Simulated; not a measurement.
# C2H3F2NOSi: a spread of methods and bases, part 2 of 2

Gaussian basis; the settings change from run to run.

## 6. revPBE/6-31G

Set apart from the defaults: atoms shaken by 0.08 Å, finite nuclei, a point charge of 1.00 e beside it, the search for lower states set to off.

in.yaml

```yaml
crystal:
  periodic: [false, false, false]
  atoms:
    - {symbol: C, position_ang: [0.494456, -1.096326, 0.967925]}
    - {symbol: O, position_ang: [0.625249, -0.684916, -0.261926]}
    - {symbol: Si, position_ang: [-0.272539, 0.399152, -1.146068]}
    - {symbol: F, position_ang: [-1.696991, -0.132816, -1.364107]}
    - {symbol: F, position_ang: [0.546184, 0.716036, -2.502774]}
    - {symbol: C, position_ang: [-0.501901, 1.886711, -0.177937]}
    - {symbol: N, position_ang: [-0.669197, 2.818784, 0.377170]}
    - {symbol: H, position_ang: [-0.281162, -1.826647, 0.979963]}
    - {symbol: H, position_ang: [0.270174, -0.373257, 1.829319]}
    - {symbol: H, position_ang: [1.476573, -1.738882, 1.445175]}
basis:
  gaussian: {orbitals: 6-31G, nuclear_model: gaussian, point_charges: [{charge: 1.00, position_ang: [6.248, 0.387, -0.063]}]}
hamiltonian: {xc: {name: revPBE}}
scf: {lower_state_search: off}
```

Command:

```bash
$ dft run in.yaml --threads 4 --pin off --events-out ev --progress --plain --max-ram 10444MiB
```

The program printed, cut to the lines that bear on the results:

```text
Functional definition: revPBE
  name "revPBE"
  cite "Zhang & Yang, Phys. Rev. Lett. 80, 890 (1998) doi:10.1103/PhysRevLett.80.890"
  cite "Perdew, Burke & Ernzerhof, Phys. Rev. Lett. 77, 3865 (1996) doi:10.1103/PhysRevLett.77.3865"
[...]
848 factors; integrals over basis functions are off by at most 2.0e-4 eV
[...]
mean field -18962.47627277 eV, -696.8581497964 hartree, gradient 4.2e-7 eV, S^2 0.000000; 0 other end points of the search recorded, 0 dependent functions left out
reference -18962.47631426 eV, -696.8581513208 hartree; 31, 31 occupied and 42, 42 virtual orbitals, 848 factors
Total energy: -18962.47631426 eV, -696.8581513208 hartree
Checks for a lower state left out: stability, starts, cluster_reference, orbital_swaps, neighbouring_geometries, increment
```

Run time: 0.5 s. Hardware: 4 threads of Intel Xeon at 2.60GHz, shared host.

## 7. r2SCANh/def2-mTZVP

This run has the search for lower states set to light.

in.yaml

```yaml
crystal:
  periodic: [false, false, false]
  atoms:
    - {symbol: C, position_ang: [0.515269, -1.139846, 1.016949]}
    - {symbol: O, position_ang: [0.701604, -0.644633, -0.300023]}
    - {symbol: Si, position_ang: [-0.227905, 0.351446, -1.126145]}
    - {symbol: F, position_ang: [-1.649579, -0.244793, -1.437411]}
    - {symbol: F, position_ang: [0.479918, 0.694472, -2.479937]}
    - {symbol: C, position_ang: [-0.509556, 1.906343, -0.192425]}
    - {symbol: N, position_ang: [-0.666498, 2.848451, 0.449100]}
    - {symbol: H, position_ang: [-0.313781, -1.849965, 1.044792]}
    - {symbol: H, position_ang: [0.320957, -0.324448, 1.718605]}
    - {symbol: H, position_ang: [1.432671, -1.648327, 1.309294]}
basis:
  gaussian: {orbitals: def2-mTZVP}
hamiltonian: {xc: {name: r2SCANh}}
scf: {lower_state_search: light}
output: {forces: true}
```

Same command.

The program printed, cut to the lines that bear on the results:

```text
Functional definition: r2SCANh
  name "r2SCANh"
  cite "Bursch, Neugebauer, Ehlert & Grimme, J. Chem. Phys. 156, 134105 (2022) doi:10.1063/5.0086040"
  cite "Furness, Kaplan, Ning, Perdew & Sun, J. Phys. Chem. Lett. 11, 8208 (2020) doi:10.1021/acs.jpclett.0c02405"
  cite "Furness, Kaplan, Ning, Perdew & Sun, J. Phys. Chem. Lett. 11, 9248 (2020) doi:10.1021/acs.jpclett.0c03077"
  parent r2scan
[...]
1290 factors; their error is unknown
[...]
mean field -18973.18346351 eV, -697.2516317984 hartree, gradient 1.8e-5 eV, S^2 0.000000; 0 other end points of the search recorded, 0 dependent functions left out
[...]
reference -18973.18347427 eV, -697.2516321937 hartree; 31, 31 occupied and 119, 119 virtual orbitals, 1290 factors
Total energy: -18973.18347427 eV, -697.2516321937 hartree
Atom 0 at     0.515269    -1.139846     1.016949 Å, force    -0.057608    -0.110303     0.295299 eV/Å
Atom 1 at     0.701604    -0.644633    -0.300023 Å, force     0.192118    -0.031824    -0.185621 eV/Å
Atom 2 at    -0.227905     0.351446    -1.126145 Å, force    -0.006708     0.130416     0.171870 eV/Å
Atom 3 at    -1.649579    -0.244793    -1.437411 Å, force    -0.212335    -0.095646    -0.059129 eV/Å
Atom 4 at     0.479918     0.694472    -2.479937 Å, force     0.099855     0.043870    -0.211296 eV/Å
Atom 5 at    -0.509556     1.906343    -0.192425 Å, force     0.056390    -0.348220    -0.241669 eV/Å
Atom 6 at    -0.666498     2.848451     0.449100 Å, force    -0.065328     0.393569     0.263519 eV/Å
Atom 7 at    -0.313781    -1.849965     1.044792 Å, force     0.034603     0.029686     0.005280 eV/Å
Atom 8 at     0.320957    -0.324448     1.718605 Å, force     0.012339    -0.038565    -0.023675 eV/Å
Atom 9 at     1.432671    -1.648327     1.309294 Å, force    -0.053327     0.027018    -0.014580 eV/Å
Dipole moment:     0.142551    -0.604738     0.255562 e Å
```

Run time: 3 s. Hardware: 4 threads of Intel Xeon at 2.60GHz, shared host.

Largest force 0.478 eV/Å, dipole 3.23 D.

## 8. BLYP/pcseg-2

This run has the search for lower states set to off.

Changes to in.yaml since step 7:

```diff
@@ -14,5 +14,4 @@
 basis:
-  gaussian: {orbitals: def2-mTZVP}
-hamiltonian: {xc: {name: r2SCANh}}
-scf: {lower_state_search: light}
-output: {forces: true}
+  gaussian: {orbitals: pcseg-2}
+hamiltonian: {xc: {name: BLYP}}
+scf: {lower_state_search: off}
```

Same command.

The program printed, cut to the lines that bear on the results:

```text
Functional definition: BLYP
  name "BLYP"
  cite "Becke, Phys. Rev. A 38, 3098 (1988) doi:10.1103/PhysRevA.38.3098"
  cite "Lee, Yang & Parr, Phys. Rev. B 37, 785 (1988) doi:10.1103/PhysRevB.37.785"
[...]
1350 factors; their error is unknown
[...]
mean field -18979.29625193 eV, -697.4762726295 hartree, gradient 3.0e-6 eV, S^2 0.000000; 0 other end points of the search recorded, 0 dependent functions left out
reference -18979.29665040 eV, -697.4762872731 hartree; 31, 31 occupied and 225, 225 virtual orbitals, 1350 factors
Total energy: -18979.29665040 eV, -697.4762872731 hartree
Checks for a lower state left out: stability, starts, cluster_reference, orbital_swaps, neighbouring_geometries, increment
```

Wall time 1.2 s (4 threads of Intel Xeon at 2.60GHz, shared host).

## 9. B3LYP/cc-pVDZ

Set apart from the defaults: high accuracy, the search for lower states set to full.

Changes to in.yaml since step 8:

```diff
@@ -14,4 +14,6 @@
 basis:
-  gaussian: {orbitals: pcseg-2}
-hamiltonian: {xc: {name: BLYP}}
-scf: {lower_state_search: off}
+  gaussian: {orbitals: cc-pVDZ}
+hamiltonian: {xc: {name: B3LYP}}
+accuracy: high
+scf: {lower_state_search: full}
+output: {forces: true}
```

Same command.

The program printed, cut to the lines that bear on the results:

```text
Functional definition: B3LYP
  name "B3LYP"
  cite "Stephens, Devlin, Chabalowski & Frisch, J. Phys. Chem. 98, 11623 (1994) doi:10.1021/j100096a001"
  cite "Becke, Phys. Rev. A 38, 3098 (1988) doi:10.1103/PhysRevA.38.3098"
  cite "Lee, Yang & Parr, Phys. Rev. B 37, 785 (1988) doi:10.1103/PhysRevB.37.785"
  cite "Vosko, Wilk & Nusair, Can. J. Phys. 58, 1200 (1980) doi:10.1139/p80-159"
[...]
2668 factors; integrals over basis functions are off by at most 4.6e-9 eV
[...]
mean field -18975.38794074 eV, -697.3326448422 hartree, gradient 3.8e-8 eV, S^2 0.000000; 0 other end points of the search recorded, 0 dependent functions left out
[...]
reference -18975.38798196 eV, -697.3326463572 hartree; 31, 31 occupied and 86, 86 virtual orbitals, 2668 factors
Total energy: -18975.38798196 eV, -697.3326463572 hartree
Atom 0 at     0.515269    -1.139846     1.016949 Å, force    -0.014316    -0.004807     0.042038 eV/Å
Atom 1 at     0.701604    -0.644633    -0.300023 Å, force     1.007856    -0.889707     0.425063 eV/Å
Atom 2 at    -0.227905     0.351446    -1.126145 Å, force     0.066974     1.074501     1.336162 eV/Å
Atom 3 at    -1.649579    -0.244793    -1.437411 Å, force    -1.965153    -0.837211    -0.429859 eV/Å
Atom 4 at     0.479918     0.694472    -2.479937 Å, force     1.017083     0.483552    -1.946732 eV/Å
Atom 5 at    -0.509556     1.906343    -0.192425 Å, force     0.140397    -0.941329    -0.683534 eV/Å
Atom 6 at    -0.666498     2.848451     0.449100 Å, force    -0.213665     1.283678     0.869829 eV/Å
Atom 7 at    -0.313781    -1.849965     1.044792 Å, force    -0.256967    -0.231649     0.038217 eV/Å
Atom 8 at     0.320957    -0.324448     1.718605 Å, force    -0.061385     0.231012     0.240933 eV/Å
Atom 9 at     1.432671    -1.648327     1.309294 Å, force     0.279175    -0.168040     0.107884 eV/Å
Dipole moment:     0.125886    -0.566486     0.263189 e Å
```

Run time: 4.7 s. Hardware: 4 threads of Intel Xeon at 2.60GHz, shared host; peak memory 0.59 GiB.

Largest force 2.249 eV/Å, dipole 3.06 D.

## 10. CCSD/6-31++G**

This run has the search for lower states set to full.

Changes to in.yaml since step 9:

```diff
@@ -14,6 +14,5 @@
 basis:
-  gaussian: {orbitals: cc-pVDZ}
-hamiltonian: {xc: {name: B3LYP}}
-accuracy: high
+  gaussian: {orbitals: "6-31++G**"}
+hamiltonian: {xc: {name: HF}}
+correlation: {method: ccsd}
 scf: {lower_state_search: full}
-output: {forces: true}
```

The command is unchanged.

The program printed, cut to the lines that bear on the results:

```text
Functional definition: HF
  name "HF"
  cite "Fock, Z. Phys. 61, 126 (1930) doi:10.1007/BF01340294"
  parent pbe
[...]
1339 factors; integrals over basis functions are off by at most 1.0e-3 eV
[...]
mean field -18906.24498715 eV, -694.7916881646 hartree, gradient 2.5e-6 eV, S^2 0.000000; 0 other end points of the search recorded, 0 dependent functions left out
11 core orbitals not correlated: weight in the atoms' cores, before any rotation towards them, 1.000 or more for the frozen orbitals, at most 0.000 for the correlated occupied ones
reference -18906.24498715 eV, -694.7916881646 hartree; 20, 20 occupied and 124, 124 virtual orbitals, 1339 factors
second order -28.32182428 eV of doubles, -0.00000000 eV of singles
cycle   1  -27.99479717 eV  change    3.3e-1 eV  update   1.4e-1
[...]
cycle   9  -28.95681733 eV  change   -2.2e-5 eV  update   1.8e-5
Total energy: -18935.20180448 eV, -695.8558315739 hartree
```

Run time: 8.5 s. Hardware: 4 threads of Intel Xeon at 2.60GHz, shared host; peak memory 1.5 GiB.

T1 0.014.

## 11. All runs side by side

```csv
level,charge,multiplicity,geometry,functions,energy (eV),time
B2GP-PLYP/pcseg-2,1,2,relaxed,256,-18954.900,1.9 min
wB97X-V/aug-pcseg-2,0,1,relaxed,395,-18975.981,20 s
revPBE0/def2-TZVPP,0,1,scaled,270,-18992.395,4.6 s
LC-wPBE/6-31G*,-1,2,relaxed,115,-18963.644,5.5 s
revPBE/6-31G,0,1,"shaken, point charge",73,-18962.476,0.5 s
r2SCANh/def2-mTZVP,0,1,relaxed,150,-18973.183,3 s
BLYP/pcseg-2,0,1,relaxed,256,-18979.297,1.2 s
B3LYP/cc-pVDZ,0,1,relaxed,117,-18975.388,4.7 s
CCSD/6-31++G**,0,1,relaxed,155,-18935.202,8.5 s
```

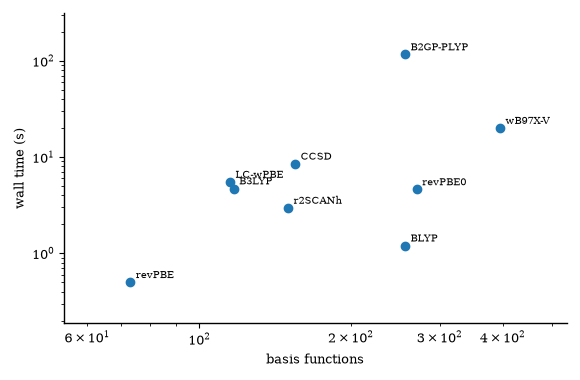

Wall time against the number of basis functions (shared host).

## 12. What came out

The summary covers parts 1 to 2.

| quantity | value |
| --- | --- |
| runs | 9 |
| quickest | revPBE/6-31G, 0.5 s |
| slowest | B2GP-PLYP/pcseg-2, 1.9 min |
| spread of total energies, same state and geometry | 44.1 eV |
| dipole, same state and geometry | 3.06 to 3.23 D |

What this shows: B2GP-PLYP/pcseg-2 took 233 times as long as revPBE/6-31G. The jobs differ in tasks and options as well as level. The totals spread over 44 eV; they can't be compared across methods or bases. At the PBE0-D4/def2-TZVP geometry and in the same state, the sound runs without point charges leave forces up to 2.25 eV/Å (B3LYP/cc-pVDZ), against 10.9 eV/Å where the atoms were moved. At that geometry and state the dipole changes by 5 % between the lowest and highest value.
